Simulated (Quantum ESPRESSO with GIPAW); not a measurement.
# Why F(1) and F(2) differ in the NMR of BaF₂

BaF₂ (space group Pnma, No. 62). Shieldings were computed by the GIPAW method with PBEsol in Quantum ESPRESSO, after the atoms had been relaxed in the given cell. The method adds up four parts: the currents of the core electrons, of the valence electrons as smooth waves, and two corrections for what these waves miss close to the nucleus, one diamagnetic and one paramagnetic.

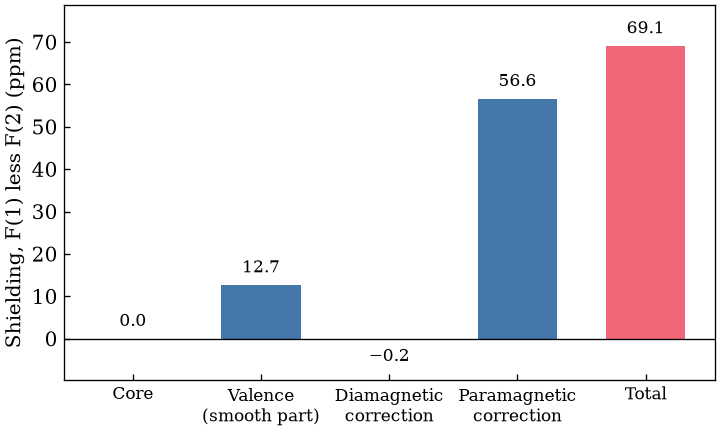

| site | neighbours | core | valence | diamagnetic corr. | paramagnetic corr. | shielding (ppm) |
| --- | --- | --- | --- | --- | --- | --- |
| F(2) | four Ba at 2.61 to 2.64 Å | 305.8 | 53.8 | 43.0 | −296.0 | 106.6 |
| F(1) | five Ba at 2.68 to 3.09 Å | 305.8 | 66.4 | 42.8 | −239.4 | 175.7 |

F(1) is shielded by 69.1 ppm more than F(2). Most of this, 56.6 ppm, comes from the paramagnetic correction. The core, though it shields strongly, is taken from the free atom and drops out of the difference. The paramagnetic part depends on how easily the field mixes filled with empty states around the atom, which is where neighbours and bonds tell. BaF₂ normally takes another structure (Fm3̄m).

Measured cost of this study's runs, whether or not they are used above (PBEsol, BaF2, 12 atoms, k-mesh 3×5×3, cutoff 55 Ry), all on 4 MPI ranks of Arm Neoverse V2, shared host:

| program | run | wall time |
| --- | --- | --- |
| Quantum ESPRESSO's pw.x | SCF | 57 s |
| Quantum ESPRESSO's gipaw.x | NMR shieldings | 10 min |

Each time is that of one step. Some steps read the files of earlier runs, which need not all be listed here.

[This study's Quantum ESPRESSO runs used a patched development version (8.0dev).]
